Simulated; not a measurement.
Run report: C₂H₁₀B₂ (charge −1), single-point calculation

The run: single-point calculation of C₂H₁₀B₂, charge −1, multiplicity 2. Method and program: UKS B2PLYP/def2-mTZVP.

Some settings of this run were made unusual or wrong on purpose. The geometry comes from this level: PBE0-D4/def2-SVP.

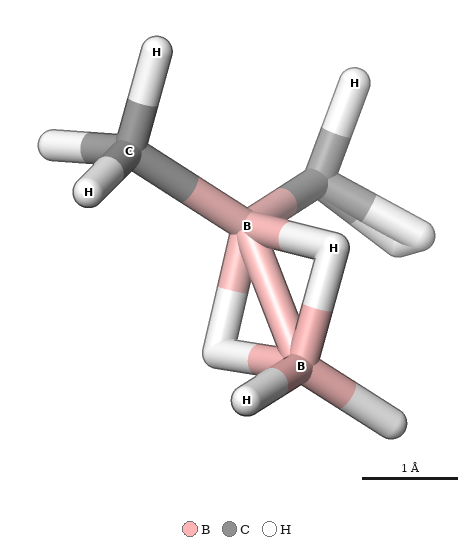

The structure as given in the input (stick view, seen at a tilt).

## Input
```yaml
crystal:
  periodic: [false, false, false]
  atoms:
    - {symbol: B, position_ang: [0.042633, -0.037170, 0.030066]}
    - {symbol: B, position_ang: [-1.152693, 0.996098, -0.813390]}
    - {symbol: C, position_ang: [-0.233981, -0.484773, 1.521906]}
    - {symbol: C, position_ang: [1.355541, -0.484741, -0.730466]}
    - {symbol: H, position_ang: [-1.131981, 0.187833, 1.985717]}
    - {symbol: H, position_ang: [-1.181981, -0.112167, 1.935717]}
    - {symbol: H, position_ang: [0.584090, -0.141612, 2.177277]}
    - {symbol: H, position_ang: [1.416907, -1.585468, -0.763430]}
    - {symbol: H, position_ang: [2.247434, -0.147331, -0.176275]}
    - {symbol: H, position_ang: [1.430417, -0.107506, -1.760449]}
    - {symbol: H, position_ang: [-2.151505, 1.333858, -0.228438]}
    - {symbol: H, position_ang: [-0.936082, 1.334592, -1.950218]}
    - {symbol: H, position_ang: [-1.057873, -0.298016, -0.746990]}
    - {symbol: H, position_ang: [-0.124732, 1.319659, -0.087701]}
basis:
  gaussian: {orbitals: def2-mTZVP}
total_charge: -1
magnetization: {spin_polarized: true, initial_magnetization: 1}
hamiltonian: {xc: {name: B2PLYP}}
scf: {omitted_lower_state_checks: [starts]}
output: {forces: true}
```

Machine: 2 threads of Arm Neoverse V1, 23 GiB of memory available, shared host.

Launched with:
```bash
dft run in.yaml --threads 2 --pin off --events-out ev --progress --plain --max-ram 4352MiB
```

## The program's output
```
Functional definition: B2PLYP
  name "B2PLYP"
  cite "Grimme, J. Chem. Phys. 124, 034108 (2006) doi:10.1063/1.2148954"
  cite "Becke, Phys. Rev. A 38, 3098 (1988) doi:10.1103/PhysRevA.38.3098"
  cite "Lee, Yang & Parr, Phys. Rev. B 37, 785 (1988) doi:10.1103/PhysRevB.37.785"
  parameter a = 0.53
  parameter c = 0.27
  exchange = (1 - a)*b88_x + a*exact_x
  correlation = (1 - c)*lyp_c + c*(mp2_os + mp2_ss)
these checks for a lower state are left out or cut short: starts
1068 factors; integrals over basis functions are off by at most 1.1e-3 eV
mean field evaluation 1: about -3555.7572 eV, gradient 2.9e1 eV
mean field evaluation 2: about -3555.8896 eV, gradient 2.9e1 eV
mean field evaluation 4: about -3560.8394 eV, gradient 4.3e0 eV
mean field evaluation 8: about -3561.0740 eV, gradient 8.6e-1 eV
mean field evaluation 16: about -3561.1248 eV, gradient 7.5e-2 eV
mean field evaluation 32: about -3561.1300 eV, gradient 7.7e-4 eV
mean field -3561.12999295 eV, -130.8691134203 hartree, gradient 1.3e-6 eV, S^2 0.756866; 0 other end points of the search recorded, 0 dependent functions left out
4 core orbitals not correlated: weight in the atoms' cores, before any rotation towards them, 1.000 or more for the frozen orbitals, at most 0.000 for the correlated occupied ones
reference -3561.13018223 eV, -130.8691203763 hartree; 13, 12 occupied and 89, 90 virtual orbitals, 1068 factors
second order -16.46060018 eV of doubles, -0.00000000 eV of singles
the calculation of the forces begins
Total energy: -3565.57454428 eV, -131.0324476691 hartree
Atom 0 at     0.042633    -0.037170     0.030066 Å, force    -1.461650    -1.298555     0.817419 eV/Å
Atom 1 at    -1.152693     0.996098    -0.813390 Å, force     0.220030     1.134461     0.166510 eV/Å
Atom 2 at    -0.233981    -0.484773     1.521906 Å, force     4.413331    -2.299954    -2.879217 eV/Å
Atom 3 at     1.355541    -0.484741    -0.730466 Å, force     0.235605    -0.249296     0.307520 eV/Å
Atom 4 at    -1.131981     0.187833     1.985717 Å, force    17.255494   107.944364    18.005743 eV/Å
Atom 5 at    -1.181981    -0.112167     1.935717 Å, force   -20.240609  -105.486885   -16.489007 eV/Å
Atom 6 at     0.584090    -0.141612     2.177277 Å, force    -0.373114    -0.025708     0.514095 eV/Å
Atom 7 at     1.416907    -1.585468    -0.763430 Å, force     0.040966     0.472417    -0.035344 eV/Å
Atom 8 at     2.247434    -0.147331    -0.176275 Å, force     0.108416     0.059353    -0.044057 eV/Å
Atom 9 at     1.430417    -0.107506    -1.760449 Å, force    -0.060082     0.050894     0.136812 eV/Å
Atom 10 at    -2.151505     1.333858    -0.228438 Å, force     0.266897    -0.209993    -0.293143 eV/Å
Atom 11 at    -0.936082     1.334592    -1.950218 Å, force    -0.158199    -0.102498     0.223011 eV/Å
Atom 12 at    -1.057873    -0.298016    -0.746990 Å, force     0.300000    -0.114263     0.153186 eV/Å
Atom 13 at    -0.124732     1.319659    -0.087701 Å, force    -0.547084     0.125663    -0.583528 eV/Å
Dipole moment:     0.204829    -0.295609    -0.279299 e Å
Checks for a lower state left out: starts
```

## What the run reported

- outcome: converged
- total energy: −3565.5745 eV
- mean-field energy: −3561.1302 eV
- ⟨S²⟩: 0.757
- SCF solution under orbital rotations: stable
- largest force (length of the vector): 110.788 eV/Å
- wall time: 21 s (CPU time 41 s)
- peak memory: 0.39 GiB

A setting was made wrong on purpose: two atoms are placed far too close. The program still converged, but the numbers can't be taken as results for the intended system.
